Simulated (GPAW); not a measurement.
# S K-edge XANES of BaS3 (P-42_1m), part 2 of 3

How do site, polarisation and core hole shape the S K edge of BaS3 (P-42_1m)?

GPAW 26.7.0; X-ray absorption from dipole matrix elements to empty bands, plane-wave PAW LDA.

So far. Step 4 (Spectrum without a core hole, S atom 5): Main maxima below 24 eV (height): 1.4 eV (3.24), 3.6 eV (1.53), 9.0 eV (0.98), 15.3 eV (0.87) and 22.0 eV (0.84). 

## 5. Supercell without a hole, the energy reference

Level of this step: plane-wave PAW DFT, LDA, self-consistent field (GPAW).

The photon energy needs a difference of total energies, so the cell and mesh of the coming hole run are first run without a hole.

Contents of scf.py:

```python
import numpy as np
from ase import Atoms
from ase.parallel import parprint, paropen
from gpaw import GPAW, PW, FermiDirac, Mixer, MixerDif, setup_paths
from gpaw.test import gen
setup_paths.insert(0, '.')
gen('S', name='nch1s', xcname='LDA', corehole=(1, 0, 0), write_xml=True)
from gpaw.mpi import world
world.barrier()

atoms = Atoms('Ba4S12',
    cell=[[6.95195505, 0, 4.21601149],
     [0, 6.95195505, 4.21601149],
     [0, -6.95195505, 4.21601149]],
    scaled_positions=[[0, 0, 0],
     [0, 0.5, 0.5],
     [0.5, 0, 0.5],
     [0.5, 0.5, 0],
     [0.17787913, 0.51240642, 0.83452729],
     [0.17787913, 0.01240642, 0.33452729],
     [0.32212087, 0.16547271, 0.98759358],
     [0.32212087, 0.66547271, 0.48759358],
     [0, 0.6442452, 0.1442452],
     [0, 0.1442452, 0.6442452],
     [0.5, 0.8557548, 0.8557548],
     [0.5, 0.3557548, 0.3557548],
     [0.82212087, 0.01240642, 0.69028555],
     [0.82212087, 0.51240642, 0.19028555],
     [0.67787913, 0.30971445, 0.48759358],
     [0.67787913, 0.80971445, 0.98759358]],
    pbc=True)
atoms.calc = calc = GPAW(legacy_gpaw=True, mode=PW(430), xc='LDA', setups={4: 'nch1s'},
    kpts={'size': (3, 3, 3), 'gamma': True}, occupations=FermiDirac(0.02),
    charge=0, mixer=Mixer(0.1, 5, 50), maxiter=150,
    convergence={'density': 0.0001}, txt='scf.txt')
energy = atoms.get_potential_energy() + calc.get_reference_energy()
ef = calc.get_fermi_level()
out = dict(energy=energy, fermi=ef, forces=atoms.get_forces().tolist())
parprint(f'all-electron energy {energy:.4f} eV, Fermi level {ef:.4f} eV')
ev = np.array([[calc.get_eigenvalues(k, s) for k in range(len(calc.get_ibz_k_points()))] for s in range(calc.get_number_of_spins())])
out['homo'], out['lumo'], out['counts'] = ev[ev < ef].max(), ev[ev > ef].min(), sorted(set((ev < ef).sum((0, 2)).tolist()))
out['filled'] = (ev[:, 0] < ef).sum(1).tolist()
import json
with paropen('out.json', 'w') as f:
    json.dump(out, f)
```

The run is started by

```sh
> OMP_NUM_THREADS=1 mpirun -n 4 gpaw python scf.py
```

Numbers of over 12 decimals in the logs are rounded to 6 here.

Log:

```text
Input parameters:
  convergence: {density: 0.0001}
  kpts: {gamma: True,
         size: (3, 3, 3)}
  maxiter: 150
  mixer: {backend: pulay,
          beta: 0.1,
          method: separate,
          nmaxold: 5,
          weight: 50}
  mode: {ecut: 430.0,
         name: pw}
  occupations: {fixmagmom: False,
                name: fermi-dirac,
                width: 0.02}
  setups: {4: nch1s}

Initialize ...

[...]
3s(2) :    -0.634959     1.191395
*s    :     0.365041
3p(4) :    -0.261139     0.997058
*p    :     0.738861
*d    :     0.000000
--------------------------------

Diagonalizing with gridspacing h=0.050

state   all-electron     PAW
-------------------------------
3s:      -0.634959    -0.635587
3p:      -0.261139    -0.261554
*d:                    0.043150
*f:                    0.074695
-------------------------------
all-electron energy -1014409.0238 eV, Fermi level 6.3192 eV
[key lines of the parts left out:]
Converged after 15 iterations.
Dipole moment: (-0.000000, -23.582639, -0.000000) |e|*Ang
Free energy:    -82.922281
Fermi level: 6.31921
```

It took 56 s on 4 MPI ranks of Arm Neoverse V2, shared host; peak memory 0.35 GiB; 3.7 min of CPU time.

Reference energy: -1014409.024 eV with the cores included.

## 6. Spectrum with FCH, S atom 3

The holes are 8.1 Å apart. In GPAW the data set carries the hole's charge, so charge=0 means a charged cell and charge=-1 a neutral one. The excited electron is left out and a uniform background balances the charge. After the field has converged, empty bands are computed with the density fixed and the dipole matrix elements are summed.

Contents of xas.py:

```python
import numpy as np
from ase import Atoms
from ase.parallel import parprint, paropen
from gpaw import GPAW, PW, FermiDirac, Mixer, MixerDif, setup_paths
from gpaw.test import gen
setup_paths.insert(0, '.')
gen('S', name='fch1s', xcname='LDA', corehole=(1, 0, 1), write_xml=True)
from gpaw.mpi import world
world.barrier()

atoms = Atoms('Ba4S12',
    cell=[[6.95195505, 0, 4.21601149],
     [0, 6.95195505, 4.21601149],
     [0, -6.95195505, 4.21601149]],
    scaled_positions=[[0, 0, 0],
     [0, 0.5, 0.5],
     [0.5, 0, 0.5],
     [0.5, 0.5, 0],
     [0.17787913, 0.51240642, 0.83452729],
     [0.17787913, 0.01240642, 0.33452729],
     [0.32212087, 0.16547271, 0.98759358],
     [0.32212087, 0.66547271, 0.48759358],
     [0, 0.6442452, 0.1442452],
     [0, 0.1442452, 0.6442452],
     [0.5, 0.8557548, 0.8557548],
     [0.5, 0.3557548, 0.3557548],
     [0.82212087, 0.01240642, 0.69028555],
     [0.82212087, 0.51240642, 0.19028555],
     [0.67787913, 0.30971445, 0.48759358],
     [0.67787913, 0.80971445, 0.98759358]],
    pbc=True)
atoms.calc = calc = GPAW(legacy_gpaw=True, mode=PW(430), xc='LDA', setups={4: 'fch1s'},
    kpts={'size': (3, 3, 3), 'gamma': True}, occupations=FermiDirac(0.02),
    charge=0, mixer=Mixer(0.1, 5, 50), maxiter=150,
    convergence={'density': 0.0001}, txt='scf.txt')
energy = atoms.get_potential_energy() + calc.get_reference_energy()
ef = calc.get_fermi_level()
out = dict(energy=energy, fermi=ef, forces=atoms.get_forces().tolist())
parprint(f'all-electron energy {energy:.4f} eV, Fermi level {ef:.4f} eV')
ev = np.array([[calc.get_eigenvalues(k, s) for k in range(len(calc.get_ibz_k_points()))] for s in range(calc.get_number_of_spins())])
out['homo'], out['lumo'], out['counts'] = ev[ev < ef].max(), ev[ev > ef].min(), sorted(set((ev < ef).sum((0, 2)).tolist()))
out['filled'] = (ev[:, 0] < ef).sum(1).tolist()

from ase.units import Ha
from gpaw.xas import dipole_matrix_elements
nb = int(calc.get_number_of_electrons() / 2) + 244
top, nb = nb, nb + 8 + nb // 12
nscf = calc.fixed_density(kpts={'size': (4, 4, 4), 'gamma': True}, nbands=nb,
    convergence={'bands': top, 'eigenstates': 1e-5}, maxiter=60, txt='nscf.txt')
cell = atoms.cell.array
ops = [cell.T @ U.T @ np.linalg.inv(cell.T) for U in nscf.wfs.kd.symmetry.op_scc]
filled = [56]  # bands filled in the ground state, by spin
E = np.arange(-6, 34, 0.1)
fwhm = np.interp(E, [4, 25], [0.9, 3.5])
Y, X, zero, highest = 0, 0, 1e9, 1e9
for spin in range(nscf.get_number_of_spins()):
    wfs = nscf.wfs
    A = dipole_matrix_elements(wfs.setups[4])
    eps = np.zeros((wfs.kd.nibzkpts, nb))
    d = np.zeros((3, A.shape[1], wfs.kd.nibzkpts, nb), complex)
    for kpt in wfs.kpt_u:
        if kpt.s == spin and 4 in kpt.P_ani:
            eps[kpt.k] = kpt.eps_n * Ha
            d[:, :, kpt.k] = (kpt.weight * wfs.nspins / 2) ** 0.5 * np.inner(A, kpt.P_ani[4])
    world.sum(eps)
    world.sum(d)
    T = np.einsum('amkn,bmkn->abkn', d, d.conj()).real
    T = sum(np.einsum('ai,ijkn,bj->abkn', R, T, R) for R in ops) / len(ops)
    empty = np.ones_like(eps, bool) & (np.arange(nb) >= filled[spin])
    zero, highest = min(zero, eps[empty].min()), min(highest, eps[:, top - 1].min())
    lines = [(eps, T, empty)] if spin == 0 else lines + [(eps, T, empty)]
for eps, T, empty in lines:
    f = np.einsum('aakn->akn', T).reshape(3, -1)
    x = eps.ravel() - zero
    w = np.interp(x, E, fwhm) / 2.35482
    g = np.exp(-0.5 * ((E[:, None] - x) / w) ** 2) / (w * (2 * np.pi) ** 0.5)
    Y = Y + (f * empty.ravel()) @ g.T
    X = X + (f * ~empty.ravel()) @ g.T
out.update(E=E.round(2).tolist(), xas=Y.tolist(), xes=X.tolist(), zero=zero, valid=highest - zero, nk=len(eps), nb=nb)
for i in range(0, len(E), 10):
    parprint(f'{E[i]:7.2f}', *(f'{v:10.3e}' for v in Y[:, i]))
import json
with paropen('out.json', 'w') as f:
    json.dump(out, f)
```

The run is started by

```sh
> OMP_NUM_THREADS=1 mpirun -n 4 gpaw python xas.py
```

Log:

```text
Input parameters:
  convergence: {density: 0.0001}
  kpts: {gamma: True,
         size: (3, 3, 3)}
  maxiter: 150
  mixer: {backend: pulay,
          beta: 0.1,
          method: separate,
          nmaxold: 5,
          weight: 50}
  mode: {ecut: 430.0,
         name: pw}
  occupations: {fixmagmom: False,
                name: fermi-dirac,
                width: 0.02}
  setups: {4: fch1s}

Initialize ...

[... PAW data sets ...]

Reference energy: -1011841.071665  # eV

Spin-paired calculation

[... convergence settings ...]
Symmetries present (total): 1
  [... symmetry matrices ...]

27 k-points: 3 x 3 x 3 Monkhorst-Pack grid
14 k-points in the irreducible part of the Brillouin zone
       k-points in crystal coordinates                weights
   0:     0.00000000    0.00000000    0.00000000          1/27
   1:     0.00000000    0.00000000    0.33333333          2/27
   2:     0.00000000    0.33333333   -0.33333333          2/27
   3:     0.00000000    0.33333333    0.00000000          2/27
   4:     0.00000000    0.33333333    0.33333333          2/27
   5:     0.33333333   -0.33333333   -0.33333333          2/27
   6:     0.33333333   -0.33333333    0.00000000          2/27
   7:     0.33333333   -0.33333333    0.33333333          2/27
   8:     0.33333333    0.00000000   -0.33333333          2/27
   9:     0.33333333    0.00000000    0.00000000          2/27
          ...
  13:     0.33333333    0.33333333    0.33333333          2/27

Wave functions: Plane wave expansion
  Cutoff energy: 430.000 eV
  Number of coefficients (min, max): 8227, 8278
  Pulay-stress correction: 0.000000 eV/Ang^3 (de/decut=0.000000)
  Using FFTW library
  Wavefunction extrapolation:
    Improved wavefunction reuse through dual PAW basis

Occupation numbers: Fermi-Dirac:
  width: 0.0200  # eV

Eigensolver
   Davidson(niter=2)

Densities:
  Coarse grid: 40*40*40 grid
  Fine grid: 80*80*80 grid
  Total Charge: 1.000000

Density mixing:
  Method: separate
  Backend: pulay
  Linear mixing parameter: 0.1
  old densities: 5
  Width of damping distribution: 1.1
  Damping of long wavelength oscillations: 50

[... Hamiltonian set-up ...]
Number of atoms: 16
Number of atomic orbitals: 68
Number of bands in calculation: 68
Number of valence electrons: 112
Bands to converge: occupied

... initialized

Initializing position-dependent things.

Density initialized from atomic densities
Creating initial wave functions:
  68 bands from LCAO basis set

                   S  S

                          S
                 S
                     Ba
            S      S  S
             S
           Ba         S
             S
                 Ba
         S  S

           Ba

Atomic positions and initial magnetic moments

Positions:
   0 Ba     0.000000    0.000000    0.000000    ( 0.0000,  0.0000,  0.0000)
   1 Ba     0.000000    0.000000    4.216011    ( 0.0000,  0.0000,  0.0000)
   2 Ba     3.475978   -3.475978    4.216011    ( 0.0000,  0.0000,  0.0000)
   3 Ba     3.475978    3.475978    4.216011    ( 0.0000,  0.0000,  0.0000)
   4 S      1.236608   -2.239370    6.428628    ( 0.0000,  0.0000,  0.0000)
   5 S      1.236608   -2.239370    2.212617    ( 0.0000,  0.0000,  0.0000)
   6 S      2.239370   -5.715347    6.219406    ( 0.0000,  0.0000,  0.0000)
[...]
13 S      5.715347    2.239370    6.428628    ( 0.0000,  0.0000,  0.0000)
  14 S      4.712585   -1.236608    6.219406    ( 0.0000,  0.0000,  0.0000)
  15 S      4.712585   -1.236608   10.435418    ( 0.0000,  0.0000,  0.0000)

Unit cell:
           periodic     x           y           z      points  spacing
  1. axis:    yes    6.951955    0.000000    4.216011    40     0.1738
  2. axis:    yes    0.000000    6.951955    4.216011    40     0.1600
  3. axis:    yes    0.000000   -6.951955    4.216011    40     0.1600

  Lengths:   8.130463   8.130463   8.130463
  Angles:  117.530586  74.401835  74.401835

Effective grid spacing dv^(1/3) = 0.1853

iter:   1  -106.017102
iter:   2  -103.330085   -1.21  -1.02
iter:   3  -101.563649   -1.81  -1.10
iter:   4  -100.712722   -1.81  -1.22
iter:   5  -100.515846   -2.42  -1.41
iter:   6  -100.494175   -3.04  -1.74
iter:   7  -100.472077c  -3.22  -2.04
iter:   8  -100.470913c  -3.84  -2.42
iter:   9  -100.466938c  -4.39  -2.60
iter:  10  -100.466703c  -5.10  -2.88
iter:  11  -100.466492c  -5.17  -3.00
iter:  12  -100.466442c  -5.82  -3.27
iter:  13  -100.466395c  -6.47  -3.48
iter:  14  -100.466400c  -6.10  -3.67
iter:  15  -100.466385c  -6.87  -3.83
iter:  16  -100.466383c  -7.44c -4.06c

Converged after 16 iterations.

Dipole moment: (-0.137324, -23.477883, -0.027235) |e|*Ang

Energy contributions relative to reference atoms: (reference = -1011841.071665)

Kinetic:        +32.458577
Potential:      -46.883031
External:        +0.000000
XC:             -86.018968
Entropy (-ST):   -0.000001
Local:           -0.022960
SIC:             +0.000000
--------------------------
Free energy:   -100.466383
Extrapolated:  -100.466383

Showing only first 2 kpts
 Kpt  Band  Eigenvalues  Occupancy
  0    54      5.65836    2.00000
  0    55      5.82829    1.99997
  0    56      6.27629    0.00003
  0    57      7.09857    0.00000

  1    54      5.46016    2.00000
  1    55      5.56538    2.00000
  1    56      6.52675    0.00000
[...]
Fermi level: 6.05187

Gap: 0.448 eV
Transition (v -> c):
  (s=0, k=0, n=55, [0.00, 0.00, 0.00]) -> (s=0, k=0, n=56, [0.00, 0.00, 0.00])
No difference between direct/indirect transitions

Forces in eV/Ang:
  0 Ba   -0.09227    0.21956    0.19193
  1 Ba   -0.03291    0.01739   -0.12609
  2 Ba    0.01739   -0.03291   -0.12609
  3 Ba    0.21956   -0.09227    0.19193
  4 S     0.79338    0.79338   -0.95435
  5 S     0.09827    0.09827   -0.08677
  6 S    -0.13938    0.14059    0.11860
[...]
13 S     0.44706    0.44706    0.33159
 14 S     0.10441   -0.11346    0.11394
 15 S     0.14059   -0.13938    0.11860
Scalar-relativistic atomic LDA calculation for S (Sulfur, Z=16)
Core hole in 1s state (1s occupation: 1.0)
450 radial gridpoints.
|------------------------------------------------|
|------------------------------------------------|
[... the atom generator's iteration count ...]

Energy contributions:
-------------------------
Kinetic:     +307.027779
XC:           -20.036781
Potential:   -593.463960
-------------------------
Total:       -306.472962

state      eigenvalue         ekin         rmax
-----------------------------------------------
1s^1.0 :   -94.587655   125.271961        0.063
2s^2.0 :    -9.346963    20.537295        0.374
2p^6.0 :    -7.528664    20.376522        0.303
3s^2.0 :    -1.141348     3.532854        1.290
3p^4.0 :    -0.722112     2.839097        1.384
-----------------------------------------------
(units: Bohr and Hartree)

Generating PAW setup
Kinetic energy of the core from tauc = 289.375410
Cutoffs:
rc(s)=1.840
rc(p)=1.850
rc(d)=1.700
rc(vbar)=1.720
rc(comp)=1.430
rc(nct)=1.850

Kinetic energy of the core states: 288.605682
Charge: 1.0
Core electrons: 9.0
Valence electrons: 6.0
Pseudo-core charge: 0.024693
Shape function alpha=4.890
Pseudo-electron charge 6.344591
state    eigenvalue         norm
--------------------------------
3s(2) :    -1.141348     1.235204
*s    :    -0.141348
3p(4) :    -0.722112     0.962372
*p    :     0.277888
*d    :     0.000000
--------------------------------

Diagonalizing with gridspacing h=0.050

state   all-electron     PAW
-------------------------------
3s:      -1.141348    -1.142157
3p:      -0.722112    -0.722797
*d:                   -0.153507
*f:                   -0.016109
-------------------------------
all-electron energy -1011941.5380 eV, Fermi level 6.0519 eV
[...]
31.00  2.038e-06  2.038e-06  1.944e-06
  32.00  1.987e-06  1.987e-06  1.811e-06
  33.00  2.058e-06  2.054e-06  1.823e-06
```

Elapsed: 16 min, on 4 MPI ranks; peak memory 1 GiB; 64 min of CPU time.

The S K spectrum, S atom 3, full core hole (charged cell) (energy from the lowest empty level; intensity scaled to a mean of 1 over the first 20 eV; polarised curves are means over the symmetry-equivalent atoms):

```tsv
E (eV)	isotropic	ε ⊥ c	ε ∥ c
-2.0	0.00	0.00	0.00
-0.5	0.63	0.81	0.27
1.0	0.75	0.73	0.80
2.5	0.43	0.37	0.56
4.0	1.36	1.21	1.68
5.5	1.18	1.17	1.19
7.0	0.88	0.87	0.90
8.5	0.95	1.03	0.80
10.0	0.87	0.88	0.85
11.5	0.89	0.84	0.99
13.0	0.86	0.87	0.83
14.5	0.85	0.88	0.79
16.0	0.97	0.93	1.05
17.5	1.09	1.07	1.13
19.0	1.04	1.06	0.99
20.5	0.91	0.95	0.84
22.0	0.81	0.83	0.79
23.5	0.76	0.74	0.81
25.0	0.78	0.74	0.87
26.5	0.87	0.83	0.95
28.0	0.93	0.91	0.97
29.5	0.88	0.88	0.89
```

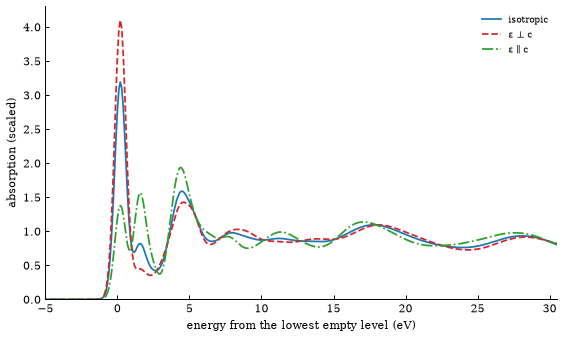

The S K edge, S atom 3, full core hole (charged cell): main maxima at 0.2, 4.5 and 17.8 eV.

Main maxima below 24 eV (height): 0.2 eV (3.19), 1.6 eV (0.82), 4.5 eV (1.59), 8.0 eV (0.98) and 17.8 eV (1.09). 

The hole costs E(hole) − E(ground) = 2467.49 eV, and the lowest empty level of the hole cell on the spectrum's mesh lies at 6.28 eV, which puts the zero at 2473.76 eV. One term is added: -16.82 eV, since the hole is spin-paired here and a spin-polarised one costs that much less in the free atom (computed apart). The photon energy is then 2456.94 eV. The functional and the charged cell's background leave an error in such absolute values: in the free atom LDA prices this hole 9.1 eV below PBE (computed apart), and PBE is itself good to a few eV.

## 7. Spectrum with FCH, S atom 5

The holes are 8.1 Å apart. The excited electron is left out and a uniform background balances the charge. After the field has converged, empty bands are computed with the density fixed and the dipole matrix elements are summed.

xas.py, as its differences from that of step 6:

```diff
@@ -31,3 +31,3 @@
     pbc=True)
-atoms.calc = calc = GPAW(legacy_gpaw=True, mode=PW(430), xc='LDA', setups={4: 'fch1s'},
+atoms.calc = calc = GPAW(legacy_gpaw=True, mode=PW(430), xc='LDA', setups={8: 'fch1s'},
     kpts={'size': (3, 3, 3), 'gamma': True}, occupations=FermiDirac(0.02),
@@ -57,3 +57,3 @@
     wfs = nscf.wfs
-    A = dipole_matrix_elements(wfs.setups[4])
+    A = dipole_matrix_elements(wfs.setups[8])
     eps = np.zeros((wfs.kd.nibzkpts, nb))
@@ -61,5 +61,5 @@
     for kpt in wfs.kpt_u:
-        if kpt.s == spin and 4 in kpt.P_ani:
+        if kpt.s == spin and 8 in kpt.P_ani:
             eps[kpt.k] = kpt.eps_n * Ha
-            d[:, :, kpt.k] = (kpt.weight * wfs.nspins / 2) ** 0.5 * np.inner(A, kpt.P_ani[4])
+            d[:, :, kpt.k] = (kpt.weight * wfs.nspins / 2) ** 0.5 * np.inner(A, kpt.P_ani[8])
     world.sum(eps)
```

Log:

```text
Input parameters:
  convergence: {density: 0.0001}
  kpts: {gamma: True,
         size: (3, 3, 3)}
  maxiter: 150
  mixer: {backend: pulay,
          beta: 0.1,
          method: separate,
          nmaxold: 5,
          weight: 50}
  mode: {ecut: 430.0,
         name: pw}
  occupations: {fixmagmom: False,
                name: fermi-dirac,
                width: 0.02}
  setups: {8: fch1s}

Initialize ...

[...]
*p    :     0.277888
*d    :     0.000000
--------------------------------

Diagonalizing with gridspacing h=0.050

state   all-electron     PAW
-------------------------------
3s:      -1.141348    -1.142157
3p:      -0.722112    -0.722797
*d:                   -0.153507
*f:                   -0.016109
-------------------------------
all-electron energy -1011939.8868 eV, Fermi level 5.8828 eV
[...]
32.00  1.914e-06  1.915e-06  1.938e-06
  33.00  1.769e-06  1.771e-06  1.848e-06
[key lines of the parts left out:]
Converged after 18 iterations.
Dipole moment: (-0.000000, -23.377624, 0.104785) |e|*Ang
Free energy:    -98.815504
Fermi level: 5.88280
```

Run time: 15 min. Hardware: 4 MPI ranks; peak memory 1 GiB.

The S K spectrum, S atom 5, full core hole (charged cell) (energy from the lowest empty level; intensity scaled to a mean of 1 over the first 20 eV; polarised curves are means over the symmetry-equivalent atoms):

```tsv
E (eV)	isotropic	ε ⊥ c	ε ∥ c
-2.0	0.00	0.00	0.00
-0.5	0.46	0.04	1.31
1.0	4.43	5.85	1.60
2.5	0.60	0.70	0.39
4.0	1.01	1.14	0.74
5.5	0.53	0.56	0.48
7.0	0.55	0.50	0.66
8.5	0.88	0.77	1.08
10.0	0.94	0.88	1.06
11.5	0.73	0.77	0.67
13.0	0.79	0.88	0.61
14.5	0.87	0.91	0.78
16.0	0.91	0.90	0.93
17.5	0.82	0.79	0.88
19.0	0.79	0.77	0.84
20.5	0.81	0.82	0.79
22.0	0.86	0.88	0.83
23.5	0.83	0.83	0.83
25.0	0.74	0.73	0.75
26.5	0.73	0.72	0.74
28.0	0.78	0.78	0.79
29.5	0.79	0.80	0.78
```

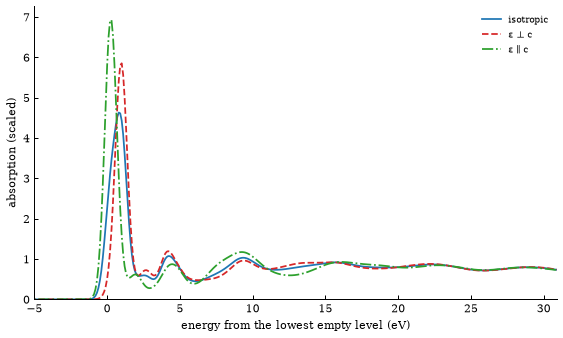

The S K edge, S atom 5, full core hole (charged cell): main maxima at 0.8, 4.2 and 9.4 eV.

Main maxima below 24 eV (height): 0.8 eV (4.63), 4.2 eV (1.07), 9.4 eV (1.03) and 15.7 eV (0.92). 

The hole costs E(hole) − E(ground) = 2469.14 eV, and the lowest empty level of the hole cell on the spectrum's mesh lies at 5.94 eV, which puts the zero at 2475.08 eV. With the free-atom term of -16.82 eV for this edge, the photon energy is 2458.26 eV.

(Continued in part 3 of 3.)

[Banner, clock and machine lines of the logs are left out without a mark of their own.]

[Logs are printed without paths, hosts, clocks, repeated set-up lines and the standing remarks that a program may print on its own settings, such as how far it seeks lower states.]

[Hosts, paths, dates, database ids (printed as entryN), source tags and the programs' standing remarks are cut or masked in the printed files.]

[Lists of maxima count a maximum above −3 eV only where it reaches 4 % of the highest in the window and stands out from its surroundings by 2 % of it (1.5 % where it reaches 55 %); shoulders and weaker maxima are passed over, and of the rest the first, up to two pre-edge ones and the few strongest are named.]
